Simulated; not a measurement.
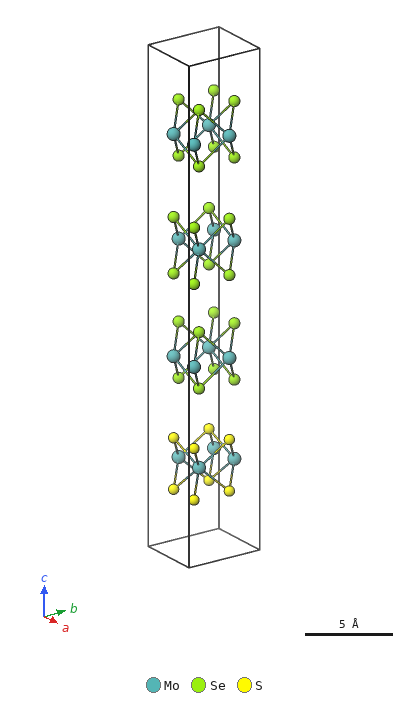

**Figure 1.** The structure (ball-and-stick view of the 2 × 2 repeat of the cell, with the vacuum cut short, seen slightly off an axis). Near neighbours in the crystal (not all of them lie inside the picture): Mo has 6 S at 2.43 Å; Mo has 6 Se at 2.52 Å; Se has 3 Mo at 2.52 Å; S has 3 Mo at 2.43 Å.

**Mo2Se3S: single-point calculation**

- system: Mo2Se3S (P3m1, 12 atoms in the cell)
- method: DFT, r2SCAN+rVV10, plane waves, PAW, no spin polarisation

The structure derives from a Materials Project entry. The geometry comes from this level: r2scan-rvv10.

### Input
```yaml
crystal:
  lattice:
    - [3.2699505037, 0.0, 0.0]
    - [-1.6349752519, 2.8318602053, 0.0]
    - [0.0, 0.0, 34.9909324694]
  atoms:
    - { symbol: Mo, position: [0.3333333333, 0.6666666667, 0.0983651788] }
    - { symbol: Mo, position: [0.3333333333, 0.6666666667, 0.468129476] }
    - { symbol: Mo, position: [0.6666666667, 0.3333333333, 0.2800953995] }
    - { symbol: Mo, position: [0.6666666667, 0.3333333333, 0.6563235722] }
    - { symbol: Se, position: [0.3333333333, 0.6666666667, 0.3278135801] }
    - { symbol: Se, position: [0.3333333333, 0.6666666667, 0.7040033059] }
    - { symbol: Se, position: [0.6666666667, 0.3333333333, 0.420415357] }
    - { symbol: Se, position: [0.6666666667, 0.3333333333, 0.5158446605] }
    - { symbol: Se, position: [0.3333333333, 0.6666666667, 0.2323949606] }
    - { symbol: Se, position: [0.3333333333, 0.6666666667, 0.608595193] }
    - { symbol: S, position: [0.6666666667, 0.3333333333, 0.0547662957] }
    - { symbol: S, position: [0.6666666667, 0.3333333333, 0.1420030309] }
kpoints:
  mp_grid: { grid: [12, 12, 2] }
  band_path:
    path:
      - [0.0, 0.0, 0.0]
      - [0.5, 0.0, 0.0]
      - [0.3333333333, 0.3333333333, 0.0]
      - [0.0, 0.0, 0.5]
      - [0.5, 0.0, 0.5]
      - [0.3333333333, 0.3333333333, 0.5]
    npoints: 1
hamiltonian:
  xc: r2scan
  dispersion: rvv10
scf:
  occupations: { method: fermi_dirac, width: 0.03 }
  n_extra_bands: 7
output:
  forces: true
  stress: true
  eigenvalues: true
```

Machine: 4 threads of AMD EPYC (Zen 3), 24 GiB of memory available, shared host.

Launch command:
```bash
dft run input.yaml --threads 4 --pin off --max-ram 4608MiB --backend cpu --events-out ev --progress --plain --runs-dir out
```

### Output
```
scf.n_extra_bands = 7 over 82 filled bands (N_el = 164.0): the run solves 89 bands
Engine: dft, x86_64-unknown-linux-gnu
Pseudopotentials: kind: paw
Pseudopotential: Mo, paw, valence charge 14, recommended cutoff 500 eV (meta_gga), Mo.paw
Pseudopotential: Se, paw, valence charge 16, recommended cutoff 500 eV (meta_gga), Se.paw
Pseudopotential: S, paw, valence charge 6, recommended cutoff 500 eV (meta_gga), S.paw
Functional definition: r2SCAN+rVV10
  parameter k0 = 0.174
  parameter k1 = 0.065
  parameter a1 = 4.9479
  exchange = r2scan_x(k0 = k0, k1 = k1, a1 = a1)
  correlation = r2scan_c + rvv10(11.95, 0.0093)
Crystal: 12 atoms, lattice volume = 324.018 Å³
Basis set: ecut = 500 eV, 8101 PW (Γ), exchange–correlation on 108×108×1152 points (64 copies of the dense FFT grid, shifted against one another)
Bands: 89, of which v1, the nominal top of the filled ones, is band 82 counted from 1 (81 counted from 0)
Symmetry: 6 space group operations
Space group: P3m1 (ITA 156), of the structure as read, at distance tolerance 6.9e-5 Å
k-points: 38 of 288 (time reversal used)
Non-local potential: Mo, projectors of the file, l = 0: 3, l = 1: 2, l = 2: 2, l = 3: 1
Non-local potential: Se, projectors of the file, l = 0: 2, l = 1: 2, l = 2: 3, l = 3: 1
Non-local potential: S, projectors of the file, l = 0: 2, l = 1: 2, l = 2: 2
PAW form: soft (Blöchl's): semilocal exchange-correlation on the pseudo side does not see the compensation charge
rVV10 density: all electrons in the spheres
PAW frozen core: Mo, regenerated for the run's functional (the file was generated under x = pbe(κ = 0.804, μ = 0.2195149727645171), c = pbe(β = 0.06672455060314922))
PAW frozen core: Se, regenerated for the run's functional (the file was generated under x = pbe(κ = 0.804, μ = 0.2195149727645171), c = pbe(β = 0.06672455060314922))
PAW frozen core: S, regenerated for the run's functional (the file was generated under x = pbe(κ = 0.804, μ = 0.2195149727645171), c = pbe(β = 0.06672455060314922))
PAW one-centre angular grid: Mo, 590 points (default); XC on 160 Gauss nodes
PAW one-centre angular grid: Se, 590 points (default); XC on 160 Gauss nodes
PAW one-centre angular grid: S, 302 points (default); XC on 160 Gauss nodes
Initial density: superposition of atomic densities (neutral atoms: chi_scale 0, normalization atom), corrected by the library's trained network
Initial wavefunctions: pseudopotential atomic-orbital guess
Functional: x = r2scan, c = r2scan + rvv10(b = 11.95, C = 0.0093); τ floored in thin density (d = 2e-4 eV/Å³)
SCF iter   1: F=—  HF=-54545.350694 eV  |F-HF|=—  |Δ(HF+E_count)|=         —  Δρ=1.09e-2  dr2=8.76e-1  dr2_τ=1.53e-1  ethr=1.77e-3  ⟨swp⟩=7.5  Hψ=13666  notcnv=0
preconditioner: auto → Resta (q_TF=auto, 2.436 Å⁻¹)  ε∞=6.3  [insulator: Δε(μ)=0.549 eV  Ē_g=7.585 eV  σ=0.030 eV  W_gap=1.00  n_scr=92 (ndim 8)  ℏωp=17.5 eV  f_vac=0.283  D(μ)=0.00/eV (n_scr^D=0)  ε∞_Penn≈6.3  vacuum switching on, ρ_ref=4.2e-3 e/Å³]
SCF iter   2: F=—  HF=-54545.414331 eV  |F-HF|=—  |Δ(HF+E_count)|=   6.36e-2  Δρ=5.06e-3  dr2=1.10e-1  dr2_τ=4.38e-2  ethr=5.34e-4  ⟨swp⟩=2.3  Hψ=5453  notcnv=0  defer=80
SCF iter   3: F=—  HF=-54545.410917 eV  |F-HF|=—  |Δ(HF+E_count)|=   3.41e-3  Δρ=2.66e-3  dr2=1.28e-2  dr2_τ=8.29e-4  ethr=6.72e-5  ⟨swp⟩=3.5  Hψ=6134  notcnv=0  defer=80
SCF iter   4: F=—  HF=-54545.419657 eV  |F-HF|=—  |Δ(HF+E_count)|=   8.74e-3  Δρ=7.69e-4  dr2=5.14e-3  dr2_τ=3.32e-4  ethr=7.79e-6  ⟨swp⟩=3.3  Hψ=6744  notcnv=0  defer=80
SCF iter   5: F=—  HF=-54545.419219 eV  |F-HF|=—  |Δ(HF+E_count)|=   4.37e-4  Δρ=2.67e-4  dr2=4.36e-4  dr2_τ=2.31e-5  ethr=3.13e-6  ⟨swp⟩=2.0  Hψ=4295  notcnv=0  defer=80
SCF iter   6: F=—  HF=-54545.419231 eV  |F-HF|=—  |Δ(HF+E_count)|=   1.12e-5  Δρ=1.42e-4  dr2=2.03e-4  dr2_τ=1.50e-5  ethr=2.66e-7  ⟨swp⟩=2.2  Hψ=6329  notcnv=0  defer=80
SCF iter   7: F=—  HF=-54545.419204 eV  |F-HF|=—  |Δ(HF+E_count)|=   2.68e-5  Δρ=7.10e-5  dr2=4.72e-5  dr2_τ=2.08e-6  ethr=1.24e-7  ⟨swp⟩=2.1  Hψ=4241  notcnv=0  defer=80
SCF iter   8: F=—  HF=-54545.419524 eV  |F-HF|=—  |Δ(HF+E_count)|=   3.20e-4  Δρ=2.83e-5  dr2=8.77e-6  dr2_τ=4.73e-7  ethr=2.88e-8  ⟨swp⟩=2.0  Hψ=6360  notcnv=0  defer=80
SCF iter   9: F=—  HF=-54545.419524 eV  |F-HF|=—  |Δ(HF+E_count)|=   3.60e-7  Δρ=1.15e-5  dr2=1.11e-6  dr2_τ=7.08e-8  ethr=5.35e-9  ⟨swp⟩=2.7  Hψ=6330  notcnv=0  defer=80
SCF iter  10: F=—  HF=-54545.419525 eV  |F-HF|=—  |Δ(HF+E_count)|=   8.52e-7  Δρ=6.98e-6  dr2=5.38e-7  dr2_τ=3.22e-8  ethr=6.78e-10  ⟨swp⟩=2.3  Hψ=5376  notcnv=0  defer=80
SCF iter  11: F=—  HF=-54545.419525 eV  |F-HF|=—  |Δ(HF+E_count)|=   1.57e-7  Δρ=4.13e-6  dr2=1.60e-7  dr2_τ=1.20e-8  ethr=3.28e-10  ⟨swp⟩=2.1  Hψ=4363  notcnv=0  defer=80
SCF iter  12: F=-54545.419526 eV  HF=-54545.419526 eV  |F-HF|=2.32e-8  |Δ(HF+E_count)|=   1.37e-7  Δρ=1.46e-6  dr2=3.10e-8  dr2_τ=9.52e-10  ethr=6.10e-11  ⟨swp⟩=11.2  Hψ=14024  notcnv=0
SCF 1 converged in 12 iterations: F = -54545.419526 eV  dr2 = 3.10e-8
  greatest PAW one-centre occupation: 1.000 electrons in one spin orbital (limit 2), on the Se atom at site 5 (counted from 0), in its partial waves of l = 2
```

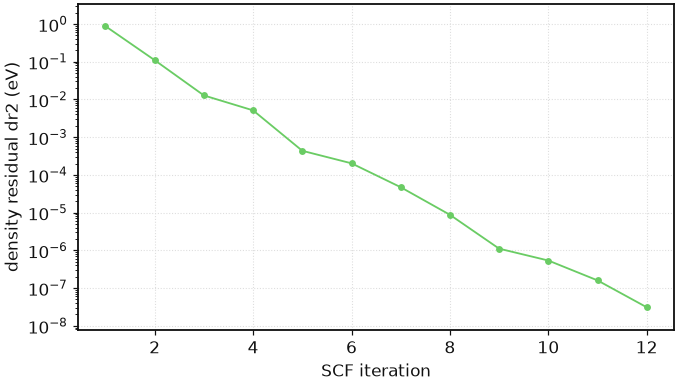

**Figure 2.** Convergence of the self-consistent field: density residual dr2 against the SCF iteration. The residual falls at every step.

```
NSCF: frozen V_eff on 6 k-points
SCF converged after 12 iterations
Free energy (F): -54545.419526 eV
Harris-Foulkes:  -54545.419526 eV  (|F-HF|=2.32e-8)
Internal energy: -54545.419522 eV  (E = F + TS)
E sigma→0 (E₀):  -54545.419524 eV
Entropy (-TS):   -0.000004 eV (-0.000 meV/atom)
Fermi energy:    7.370626 eV
--- Per-component energies (eV) ---
  E_band       = -3523.924974
  E_kinetic    = 2689.843677
  E_local      = -169981.407415  (includes V_loc(G=0)·N_el)
  E_nonlocal   = -2944.440780
  E_hartree    = 83900.202286
  E_xc         = -1475.097990
  E_vxc        = -1848.414604  (∫ρ·V_xc dr)
  E_paw        = -25638.243577  (= ΣΔE_a)
  E_vpaw       = 652.358232  (= ΣTr[D̂ρ^β])
  E_aug_tail   = -0.001220  (compensation charges beyond the density's cutoff)
  E_vtau       = 107.676324  (kinetic-family band-sum trace: ∫τ·v_τ [+ j·A + Jᵃ·Aᵃ] dr)
  E_ewald      = 58915.418467
  E_core_change = -11.692970  (= ΣΔE_core)
  E_smearing   = -0.000004  (= −TS)
  E_closure    = -0.000000  (closes the sum)
  Σ components = -54545.419526   (vs F -54545.419526, Δ=0.00e0)
--- Forces (eV/Å), atoms counted from 1 ---
  atom   1  Mo     0.00000000    -0.00000000    -0.00160805
  atom   2  Mo    -0.00000000    -0.00000000     0.00022689
  atom   3  Mo     0.00000000    -0.00000000     0.00030936
  atom   4  Mo     0.00000000     0.00000000     0.00101372
  atom   5  Se    -0.00000000     0.00000000    -0.00008291
  atom   6  Se    -0.00000000     0.00000000     0.00078667
  atom   7  Se     0.00000000    -0.00000000     0.00018385
  atom   8  Se     0.00000000    -0.00000000     0.00017651
  atom   9  Se    -0.00000000     0.00000000     0.00009690
  atom  10  Se    -0.00000000     0.00000000     0.00045469
  atom  11  S      0.00000000    -0.00000000    -0.00068975
  atom  12  S      0.00000000    -0.00000000    -0.00088618
  max |Σ_I F_I| component: 1.83e-5 eV/Å
--- Stress (GPa, compression-positive) ---
        0.000863       0.000000       0.000000
       -0.000000       0.000863      -0.000000
        0.000000      -0.000000      -0.000498
  P = ⅓ Tr σ = 0.0004 GPa (0.004 kbar)
--- Band table (eV; the first three rows and the last of 38) ---
  k-point 0: bands = ["-56.6718", "-55.8610", "-55.8559", "-55.8480", "-41.3356", "-41.3356", "-41.3342", "-41.3342", "-41.3312", "-41.3312", "-41.3303", "-41.3303", "-41.3194", "-41.3194", "-41.3158", "-41.3158", "-41.2976", "-41.2976", "-41.2955", "-41.2955", "-41.2932", "-41.2932", "-41.2919", "-41.2919", "-41.2820", "-41.2814", "-41.2814", "-41.2790", "-41.2778", "-41.2753", "-41.2740", "-41.2740", "-41.2655", "-41.2565", "-30.0138", "-29.9015", "-29.9015", "-29.2959", "-29.2909", "-29.2827", "-29.0829", "-29.0829", "-29.0778", "-29.0778", "-29.0696", "-29.0696", "-8.3723", "-8.1621", "-8.0744", "-7.9880", "-7.1296", "-7.0093", "-6.8878", "-6.8168", "0.4415", "0.7578", "1.1138", "1.4707", "3.2678", "3.2678", "3.9623", "4.4013", "4.4013", "4.4284", "4.6467", "4.6467", "4.6543", "4.6543", "4.6653", "4.6653", "5.0491", "5.6922", "5.6922", "5.7086", "5.7086", "5.7206", "5.7239", "5.7239", "6.2740", "6.7110", "6.9808", "7.1405", "8.9667", "8.9667", "9.2922", "9.2922", "9.9785", "9.9785", "10.0005"]
  k-point 1: bands = ["-56.6718", "-55.8610", "-55.8559", "-55.8480", "-41.3356", "-41.3356", "-41.3342", "-41.3342", "-41.3312", "-41.3312", "-41.3303", "-41.3303", "-41.3194", "-41.3194", "-41.3158", "-41.3158", "-41.2976", "-41.2976", "-41.2955", "-41.2955", "-41.2932", "-41.2932", "-41.2919", "-41.2919", "-41.2820", "-41.2814", "-41.2814", "-41.2790", "-41.2778", "-41.2753", "-41.2740", "-41.2740", "-41.2655", "-41.2565", "-30.0138", "-29.9015", "-29.9015", "-29.2959", "-29.2909", "-29.2827", "-29.0829", "-29.0829", "-29.0778", "-29.0778", "-29.0696", "-29.0696", "-8.3723", "-8.1621", "-8.0744", "-7.9880", "-7.1296", "-7.0093", "-6.8878", "-6.8168", "0.4415", "0.7578", "1.1137", "1.4707", "3.2678", "3.2678", "3.9623", "4.4013", "4.4013", "4.4284", "4.6467", "4.6467", "4.6543", "4.6543", "4.6653", "4.6653", "5.0491", "5.6922", "5.6922", "5.7086", "5.7086", "5.7206", "5.7239", "5.7239", "6.2740", "6.7110", "6.9808", "7.1405", "8.9667", "8.9667", "9.2922", "9.2922", "9.9785", "9.9785", "10.0005"]
  k-point 2: bands = ["-56.6699", "-55.8591", "-55.8540", "-55.8460", "-41.3356", "-41.3352", "-41.3342", "-41.3338", "-41.3311", "-41.3308", "-41.3303", "-41.3299", "-41.3194", "-41.3190", "-41.3158", "-41.3154", "-41.2977", "-41.2976", "-41.2957", "-41.2956", "-41.2933", "-41.2933", "-41.2920", "-41.2919", "-41.2818", "-41.2815", "-41.2814", "-41.2788", "-41.2776", "-41.2751", "-41.2741", "-41.2740", "-41.2653", "-41.2563", "-30.0096", "-29.9223", "-29.9062", "-29.2912", "-29.2863", "-29.2781", "-29.1037", "-29.0986", "-29.0904", "-29.0876", "-29.0825", "-29.0743", "-8.2765", "-8.0581", "-7.9711", "-7.8850", "-7.0707", "-6.9559", "-6.8400", "-6.7714", "0.5518", "0.8793", "1.2328", "1.5921", "3.0622", "3.3674", "3.7218", "4.0255", "4.2503", "4.3863", "4.3960", "4.4093", "4.4836", "4.7475", "4.7568", "4.7684", "4.9307", "5.2294", "5.5214", "5.5398", "5.5566", "5.7253", "5.7946", "6.0614", "6.2806", "6.6769", "6.8760", "7.0098", "8.8754", "9.1121", "9.1396", "9.1819", "9.7597", "9.7670", "9.7759"]
  k-point 37: bands = ["-56.6393", "-55.8287", "-55.8236", "-55.8157", "-41.3330", "-41.3322", "-41.3310", "-41.3308", "-41.3287", "-41.3277", "-41.3270", "-41.3270", "-41.3166", "-41.3160", "-41.3127", "-41.3124", "-41.2995", "-41.2986", "-41.2971", "-41.2963", "-41.2953", "-41.2943", "-41.2933", "-41.2926", "-41.2832", "-41.2823", "-41.2792", "-41.2760", "-41.2757", "-41.2751", "-41.2749", "-41.2722", "-41.2627", "-41.2535", "-30.1332", "-30.0928", "-29.9439", "-29.3124", "-29.3073", "-29.2991", "-29.2744", "-29.2693", "-29.2610", "-29.2173", "-29.2124", "-29.2042", "-6.4450", "-6.1891", "-5.8219", "-5.8186", "-5.8016", "-5.7633", "-5.7604", "-5.7411", "0.8124", "1.4553", "1.5174", "1.5782", "1.6067", "1.9787", "2.0063", "2.0467", "2.1350", "2.5055", "2.5721", "2.6718", "2.7535", "3.0978", "3.1792", "3.2421", "3.4493", "3.6050", "3.7643", "3.8001", "4.2460", "4.5563", "4.6103", "4.6314", "6.1316", "6.8239", "6.8866", "6.9496", "7.6191", "8.5760", "8.5808", "8.5914", "9.2118", "9.4519", "9.7500"]
```

### Summary

- outcome: converged
- space group (tolerance 0.01 Å): P3m1 (156)
- electrons treated: 164
- free energy: −54545.4195 eV
- Fermi energy: 7.371 eV
- band gap: 0.48 eV
- pressure: 0.00 GPa
- largest force (length of the vector): 0.002 eV/Å
- wall time: 81 s (CPU time 5.2 min)
- peak memory: 2.3 GiB
